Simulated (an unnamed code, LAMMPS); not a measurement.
## Gaps and forces of liquid Al2O3 at 2400 K (210 atoms) up the ladder of functionals

Aim: see how levels and forces of liquid Al2O3 at 2400 K (210 atoms) change from semilocal to hybrid functionals, and at what cost.

Method: Kohn-Sham DFT, PBE, PAW (set soft_2), plane waves, in the unnamed code.

## (1) Starting point

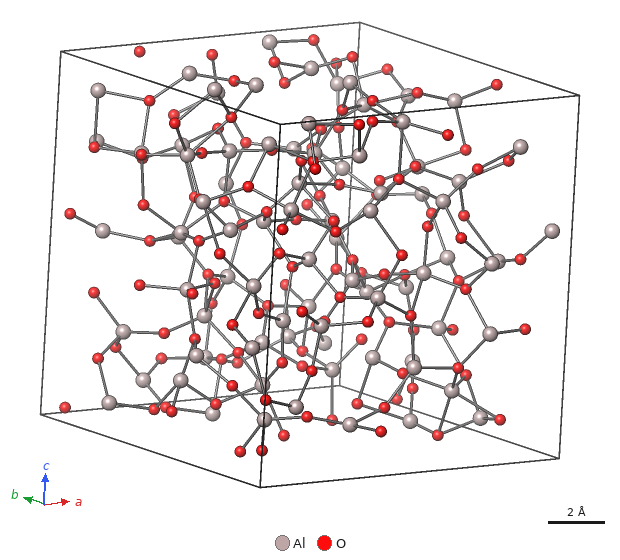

The cell as given, slightly off an axis (aluminium light grey, oxygen red). Bonds to atoms that aren't drawn are left out. Some periodic images of atoms are drawn too.

The cell holds 210 atoms: 84 Al and 126 O. Cell: a = 13.450 Å, b = 13.450 Å, c = 13.450 Å, α = 90.0°, β = 90.0°, γ = 90.0°. 210 atoms (84 Al, 126 O) placed at random at 2.92 g/cm³, melted at 4500 K for 20 ps at fixed volume with the Morse and Coulomb pair potential with partial charges (Pedone, Malavasi, Menziani, Cormack and Segre, J. Phys. Chem. B 110, 11780 (2006)). Snapshot at the end of a hold of 20 ps at 2400 K and fixed volume. The starting density is a measured one.

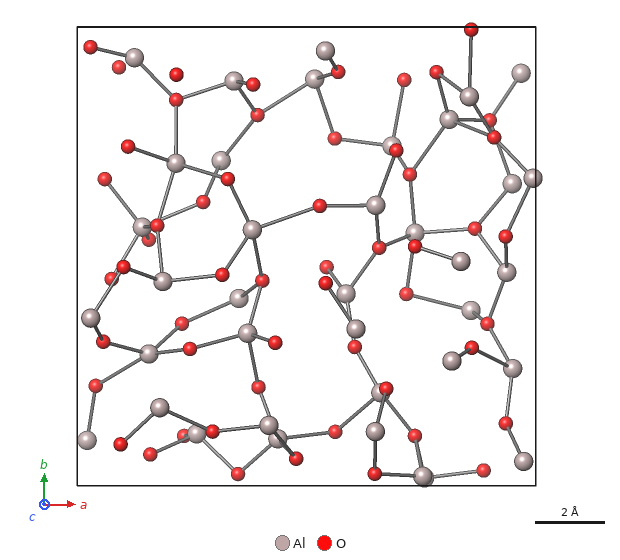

A slice 6 Å thick through the middle of the cell. Bonds to atoms that aren't drawn are left out.

What the set-up can't give: The starting topology of bonds comes from the classical model, and needn't be the one that DFT or experiment would give. Only the Γ point is sampled, in a cell whose shortest periodic width is 13 Å.

## (2) Making the structure

A classical potential supplies the starting structure, since it reaches far longer times than DFT.

This step: classical MD, Morse and Coulomb pair potential with partial charges (Pedone, Malavasi, Menziani, Cormack and Segre, J. Phys. Chem. B 110, 11780 (2006)) (LAMMPS 22 Jul 2025 - Update 4).

in.lmp reads:

```
# melt-quench of Al84O126
units metal
atom_style charge
boundary p p p
region box block 0 13.4504 0 13.4504 0 13.4504
create_box 2 box
mass 1 26.9815   # Al
mass 2 15.9990   # O
create_atoms 1 random 84 825690 NULL overlap 1.5 maxtry 2000
create_atoms 2 random 126 825697 NULL overlap 1.5 maxtry 2000
pair_style hybrid/overlay pedone 5.5 coul/long 8.0
pair_coeff * * coul/long
pair_coeff 1 2 pedone 0.361581 1.900442 2.164818 0.9   # Al-O
pair_coeff 2 2 pedone 0.042395 1.379316 3.618701 22   # O-O
set type 1 charge 1.8
set type 2 charge -1.2
kspace_style pppm 1.0e-4
neigh_modify delay 0 every 1 check yes
thermo_style custom step time temp pe press density
thermo_modify norm yes
timestep 0.002
thermo 100
min_style cg
minimize 1e-4 1e-4 200 2000
reset_timestep 0
velocity all create 4500 825691 mom yes dist gaussian
fix lim all nve/limit 0.05
fix lan all langevin 4500 4500 0.2 825692 zero yes
thermo 500
run 1000 post no
unfix lim
unfix lan
thermo 1666
fix md all nvt temp 4500 4500 0.2
run 10000 post no
unfix md
thermo 1666
fix md all nvt temp 4500 2400 0.2
run 5000 post no
unfix md
compute msd all msd com yes
thermo 2500
fix md all nvt temp 2400 2400 0.2
run 10000 post no
print "== T2400: mean square displacement over the hold $(c_msd[4]:%.2f) A^2"
unfix md
uncompute msd
write_dump all custom T2400.dump id type xs ys zs modify sort id
```

On the command line:

```
> lmp -in in.lmp -log none -nocite
```

Numbers of over 12 decimals in the logs are rounded to 6 here.

Output:

```text
LAMMPS (22 Jul 2025 - Update 4)
Created orthogonal box = (0 0 0) to (13.4504 13.4504 13.4504)
Created 84 atoms
Created 126 atoms
PPPM initialization ...
  G vector (1/distance) = 0.38361262
  grid = 15 15 15
  estimated relative force accuracy = 5.1538467e-05
   Step          Time           Temp          PotEng         Press         Density
         0   0              0             -2.0755992      784878.91      2.9222851
        92   0.184          0             -13.42628      -51107.347      2.9222851
Minimization stats:
  Stopping criterion = energy tolerance
  Energy initial, next-to-last, final =
     -2.07559916095437  -13.4255714011112  -13.4262799756263
  Force two-norm initial, final = 441.17982 2.5009246
  Iterations, force evaluations = 92 112
   Step          Time           Temp          PotEng         Press         Density
         0   0              4500          -13.42628       2255.2471      2.9222851
       500   1              2057.8581     -13.160757     -53657.264      2.9222851
      1000   2              1997.3763     -13.198054     -66021.443      2.9222851
   Step          Time           Temp          PotEng         Press         Density
      1000   2              1997.3763     -13.198054     -66021.443      2.9222851
      1666   3.332          4884.673      -12.740558      30534.98       2.9222851
      3332   6.664          4571.2774     -12.71481       28101.533      2.9222851
      4998   9.996          4153.02       -12.754589      27554.301      2.9222851
      6664   13.328         4480.8859     -12.796586     -3887.0869      2.9222851
      8330   16.66          4864.6906     -12.763438      28880.115      2.9222851
      9996   19.992         4395.3524     -12.831484      1172.6096      2.9222851
[... 1 line left out ...]
   Step          Time           Temp          PotEng         Press         Density
[... 5 lines left out ...]
   Step          Time           Temp          PotEng         Press         Density
[... 2 lines left out ...]
     20000   40             2274.3309     -13.156321     -37191.323      2.9222851
     22500   45             2345.1903     -13.11424      -21336.777      2.9222851
     25000   50             2341.5546     -13.12599      -35109.9        2.9222851
     26000   52             2357.4437     -13.136111     -48967.181      2.9222851
== T2400: mean square displacement over the hold 34.72 A^2
```

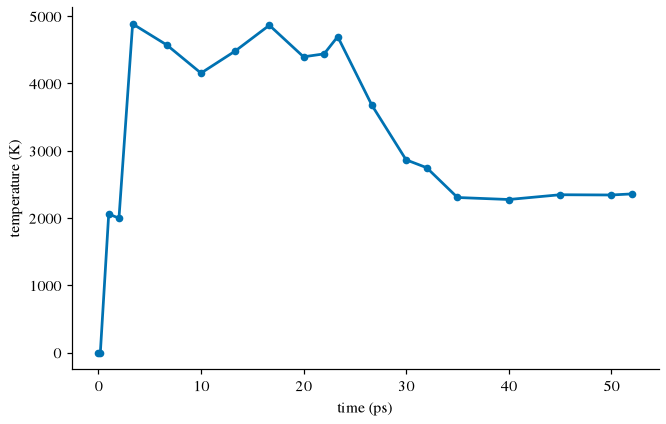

Temperature against time.

## (3) Plane-wave single point

This run is the reference for what follows, at a cutoff of 420 eV.

input.yaml reads:

```yaml
crystal:
  lattice:
    - [13.4504, 0.0, 0.0]
    - [0.0, 13.4504, 0.0]
    - [0.0, 0.0, 13.4504]
  atoms:
    - { symbol: Al, position: [0.64976, 0.3928, 0.22662] }
    - { symbol: Al, position: [0.64997, 0.11769, 0.71219] }
    - { symbol: Al, position: [0.31376, 0.70862, 0.30561] }
    - { symbol: Al, position: [0.20394, 0.26838, 0.11676] }
    - { symbol: Al, position: [0.70573, 0.57011, 0.88272] }
    - { symbol: Al, position: [0.90584, 0.23642, 0.07167] }
    - { symbol: Al, position: [0.18677, 0.44508, 0.60456] }
    - { symbol: Al, position: [0.93804, 0.99586, 0.12281] }
    - { symbol: Al, position: [0.87339, 0.08217, 0.85175] }
    - { symbol: Al, position: [0.34147, 0.6749, 0.76361] }
    - { symbol: Al, position: [0.32437, 0.06934, 0.87413] }
    - { symbol: Al, position: [0.10107, 0.74802, 0.76215] }
    - { symbol: Al, position: [0.51763, 0.88634, 0.3611] }
    - { symbol: Al, position: [0.60773, 0.34156, 0.69347] }
    - { symbol: Al, position: [0.64841, 0.93105, 0.98723] }
    - { symbol: Al, position: [0.3431, 0.89062, 0.7359] }
    - { symbol: Al, position: [0.68624, 0.74054, 0.29475] }
    - { symbol: Al, position: [0.15634, 0.28722, 0.48433] }
    - { symbol: Al, position: [0.75725, 0.01674, 0.35905] }
    - { symbol: Al, position: [0.61728, 0.69686, 0.96474] }
    - { symbol: Al, position: [0.38171, 0.55783, 0.59031] }
    - { symbol: Al, position: [0.1246, 0.93302, 0.50924] }
    - { symbol: Al, position: [0.15701, 0.85918, 0.24335] }
    - { symbol: Al, position: [0.23142, 0.72682, 0.97556] }
    - { symbol: Al, position: [0.94847, 0.65826, 0.34318] }
    - { symbol: Al, position: [0.81689, 0.27162, 0.72221] }
    - { symbol: Al, position: [0.73962, 0.89621, 0.17706] }
    - { symbol: Al, position: [0.31721, 0.54106, 0.97414] }
    - { symbol: Al, position: [0.99382, 0.6702, 0.59446] }
    - { symbol: Al, position: [0.93649, 0.46518, 0.46516] }
    - { symbol: Al, position: [0.17992, 0.16984, 0.71565] }
    - { symbol: Al, position: [0.77616, 0.37684, 0.04538] }
    [... 172 atom lines left out ...]
    - { symbol: O, position: [0.83496, 0.58976, 0.8224] }
    - { symbol: O, position: [0.0269, 0.50822, 0.89869] }
    - { symbol: O, position: [0.67366, 0.21127, 0.62266] }
    - { symbol: O, position: [0.05671, 0.3138, 0.57594] }
    - { symbol: O, position: [0.36727, 0.6193, 0.21771] }
    - { symbol: O, position: [0.64146, 0.43895, 0.09141] }
kpoints:
  mp_grid: { grid: [1, 1, 1] }
hamiltonian:
  xc: pbe
scf:
  occupations: { method: fermi_dirac, width: 0.207 }
output:
  forces: true
  stress: true
  populations: true
  dos:
    method: { smearing: { sigma: 0.08 } }
    de: 0.1
    projected: { site_lists: { Al: [Al], O: [O] } }
  eigenvalues: true
  write_density: true
  write_potential: true
  volumetric_format: npy
```

On the command line:

```
> dft run input.yaml --threads 10 --pin off --max-ram 102400MiB --backend cuda --events-out ev --progress --plain --runs-dir out
```

Output:

```text
band count auto-derived: 744 (N_el = 1008.0; filled up to band 504; 714 by the electrons, moments and atoms)
Engine: dft, x86_64-unknown-linux-gnu
Pseudopotentials: kind: paw
Pseudopotential: Al, paw, valence charge 3, recommended cutoff 420 eV (normal), Al.paw
Pseudopotential: O, paw, valence charge 6, recommended cutoff 420 eV (normal), O.paw
[... 5 lines on functional and potentials left out ...]
device memory: the entry about to start is reckoned to put 7.0 GiB on a device that reports 78.6 GiB free
GPU FFT provider: cuFFT
GPU libraries: cuBLAS 13.8.2, cuFFT 12.4.0, cuSOLVER 12.3.4
Crystal: 210 atoms, lattice volume = 2433.356 Å³
Basis set: ecut = 420 eV, 47497 PW (Γ), exchange–correlation on 180×180×180 points (8 copies of the dense FFT grid, shifted against one another)
Bands: 744, of which v1, the nominal top of the filled ones, is band 504 counted from 1 (503 counted from 0)
Symmetry: 1 space group operations
Space group: P1 (ITA 1), of the structure as read, at distance tolerance 1.3e-4 Å
k-points: 1
[... 5 lines on functional and potentials left out ...]
Initial density: superposition of atomic densities (neutral atoms: chi_scale 0, normalization atom), corrected by the library's trained network
Initial wavefunctions: pseudopotential atomic-orbital guess
GPU buffer pool allocated for 729000 grid points (all kernels)
GPU transforms: local potential and band sums: pruned to the plane-wave sphere, on 90×90×90
Functional: x = pbe(κ = 0.804, μ = 0.219515), c = pbe(β = 0.066725)
SCF iter   1: F=—  HF=-116830.777563 eV  |F-HF|=—  |Δ(HF+E_count)|=         —  Δρ=3.40e-3  dr2=4.11e-1  ethr=1.77e-3  ⟨swp⟩=5.0  Hψ=3157  notcnv=0  defer=110
preconditioner: auto → Resta (q_TF=auto, 2.356 Å⁻¹)  ε∞=3.5  [insulator: Δε(μ)=1.434 eV  Ē_g=14.997 eV  σ=0.207 eV  W_gap=0.94  n_scr=514 (ndim 8)  ℏωp=23.9 eV  f_vac=0.036  D(μ)=0.83/eV (n_scr^D=0)  ε∞_Penn≈3.5]
SCF iter   2: F=—  HF=-116830.728978 eV  |F-HF|=—  |Δ(HF+E_count)|=   4.86e-2  Δρ=1.93e-3  dr2=9.27e-2  ethr=4.08e-5  ⟨swp⟩=3.0  Hψ=1264  notcnv=0  defer=110
SCF iter   3: F=—  HF=-116830.730200 eV  |F-HF|=—  |Δ(HF+E_count)|=   1.22e-3  Δρ=9.45e-4  dr2=3.22e-2  ethr=9.19e-6  ⟨swp⟩=2.0  Hψ=1015  notcnv=0  defer=110
SCF iter   4: F=—  HF=-116830.729962 eV  |F-HF|=—  |Δ(HF+E_count)|=   2.38e-4  Δρ=4.14e-4  dr2=4.74e-3  ethr=3.20e-6  ⟨swp⟩=2.0  Hψ=1001  notcnv=0  defer=110
SCF iter   5: F=—  HF=-116830.727768 eV  |F-HF|=—  |Δ(HF+E_count)|=   2.19e-3  Δρ=2.12e-4  dr2=1.07e-3  ethr=4.70e-7  ⟨swp⟩=3.0  Hψ=1008  notcnv=0  defer=110
SCF iter   6: F=—  HF=-116830.727877 eV  |F-HF|=—  |Δ(HF+E_count)|=   1.08e-4  Δρ=9.23e-5  dr2=2.04e-4  ethr=1.06e-7  ⟨swp⟩=2.0  Hψ=1244  notcnv=0  defer=110
SCF iter   7: F=—  HF=-116830.727894 eV  |F-HF|=—  |Δ(HF+E_count)|=   1.68e-5  Δρ=2.90e-5  dr2=2.42e-5  ethr=2.02e-8  ⟨swp⟩=2.0  Hψ=998  notcnv=0  defer=110
SCF iter   8: F=—  HF=-116830.731708 eV  |F-HF|=—  |Δ(HF+E_count)|=   3.81e-3  Δρ=1.65e-5  dr2=6.15e-6  ethr=2.40e-9  ⟨swp⟩=2.0  Hψ=1113  notcnv=0  defer=110
SCF iter   9: F=—  HF=-116830.731711 eV  |F-HF|=—  |Δ(HF+E_count)|=   3.61e-6  Δρ=8.38e-6  dr2=1.65e-6  ethr=6.10e-10  ⟨swp⟩=2.0  Hψ=1016  notcnv=0  defer=110
SCF iter  10: F=—  HF=-116830.731712 eV  |F-HF|=—  |Δ(HF+E_count)|=   6.85e-7  Δρ=3.01e-6  dr2=2.28e-7  ethr=1.64e-10  ⟨swp⟩=2.0  Hψ=1016  notcnv=0  defer=110
SCF iter  11: F=-116830.731712 eV  HF=-116830.731712 eV  |F-HF|=7.23e-9  |Δ(HF+E_count)|=   1.13e-7  Δρ=1.75e-6  dr2=7.24e-8  ethr=9.92e-12  ⟨swp⟩=23.0  Hψ=8259  notcnv=0
SCF 1 converged in 11 iterations: F = -116830.731712 eV  dr2 = 7.24e-8
  greatest PAW one-centre occupation: 0.875 electrons in one spin orbital (limit 2), on the O atom at site 110 (counted from 0), in its partial waves of l = 0
SCF converged after 11 iterations
Free energy (F): -116830.731712 eV
Harris-Foulkes:  -116830.731712 eV  (|F-HF|=7.23e-9)
Internal energy: -116830.492321 eV  (E = F + TS)
E sigma→0 (E₀):  -116830.612016 eV
Entropy (-TS):   -0.239391 eV (-1.140 meV/atom)
Fermi energy:    6.452234 eV
--- Per-component energies (eV) ---
  E_band       = -1971.491775
  E_kinetic    = 24532.309813
  E_local      = -57003.720373  (includes V_loc(G=0)·N_el)
  E_nonlocal   = 6890.821044
  E_hartree    = 21480.381279
  E_xc         = -12754.381418
  E_vxc        = -14449.653693  (∫ρ·V_xc dr)
  E_paw        = -59262.797573  (= ΣΔE_a)
  E_vpaw       = -4902.325133  (= ΣTr[D̂ρ^β])
  E_aug_tail   = 0.316222  (compensation charges beyond the density's cutoff)
  E_ewald      = -40713.421315
  E_smearing   = -0.239391  (= −TS)
  E_closure    = 0.000000  (closes the sum)
  Σ components = -116830.731712   (vs F -116830.731712, Δ=0.00e0)
--- Forces (eV/Å), atoms counted from 1 ---
  atom   1  Al    -8.26889404     3.24947739    -7.11224379
  atom   2  Al     0.34347183     1.22258992     3.62534778
  atom   3  Al     0.98526336    -2.34455286     3.97627272
  atom   4  Al    -6.01642605     2.62999634    -0.22766035
  atom   5  Al     2.42600132    -3.29674365    -0.93428315
  atom   6  Al     3.64099227     0.83429524    -4.80273116
  atom   7  Al     1.45339802     0.70265140    -2.14604826
  atom   8  Al     1.51458195    -0.35125955    -1.79827925
  atom   9  Al    -5.12263765     3.04043452    -3.07830940
  atom  10  Al    -3.13576101     2.89758458    -0.84223735
  atom  11  Al    -0.88003694     0.21934301     4.91840339
  atom  12  Al     4.28964527     3.91493521    -0.38508083
  atom  13  Al     0.65306064    -2.52147093     2.19706519
  atom  14  Al     1.30599322    -4.39323840    -1.24594039
[...]
atom 209  O      3.77955301     3.25373078     1.54119452
  atom 210  O      0.08584501    -1.20237985    -0.23315521
  max |Σ_I F_I| component: 1.45e-4 eV/Å
--- Stress (GPa, compression-positive) ---
        9.052680      -2.045225       0.505620
       -2.045226       5.251501      -1.173800
        0.505620      -1.173796       4.462313
  P = ⅓ Tr σ = 6.2555 GPa (62.555 kbar)
--- Band table (eV) ---
  k-point 0: bands = ["-16.2012", "-15.3411", "-15.2235", "-15.0652", [... 728 levels ...], "16.0466", "16.0860", "16.1157", "16.1264", "16.1527", "16.1625", "16.2188", "16.2312", "16.2452", "16.2870", "16.3000", "16.3286"]
--- Löwdin populations: 210 sites ---
  site symbol       q [e]
     0     Al      1.6542
     1     Al      1.6800
     2     Al      1.7045
[...]
209      O      6.7934
  spilling = 0.008795 (of n_electrons = 1008.000000)
```

It took 4.1 s on 1 × NVIDIA H100 80GB HBM3 with 10 threads of AMD EPYC 7R13 (Zen 3), shared host; peak memory 1.3 GiB; 7.5 s of CPU time.

Reading the cycles: dr2 is the Hartree energy of the density residual (eV), the measure of convergence; HF is the Harris–Foulkes estimate of the energy, which meets the free energy F at convergence.

That memory is the host's; the program planned up to 7 GiB on the GPU.

Read from the output:

```yaml
free_energy: -116830.7317 eV
free_energy_per_atom: -556.3368 eV/atom
scf_cycles: 11
pressure: 6.255 GPa
r_m_s_force_component: 2.549 eV/Å
longest_force: 11.7 eV/Å
fermi_energy: 6.452 eV
spacing_of_highest_filled_and_lowest_empty_level: 1.266 eV
levels_partly_filled_by_over_2_per_cent: 2
spilling_of_the_projection: 0.008795
```

The r.m.s. force component of 2.5 eV/Å and the pressure of 6.3 GPa set the scale for the differences below.

(Continued in part 2 of 5.)

[Logs are printed without paths, hosts, clocks, repeated set-up lines and the standing remarks that a program may print on its own settings, such as how far it seeks lower states.]

[Hosts, paths, dates, database ids (printed as entryN), source tags and the programs' standing remarks are cut or masked in the printed files.]
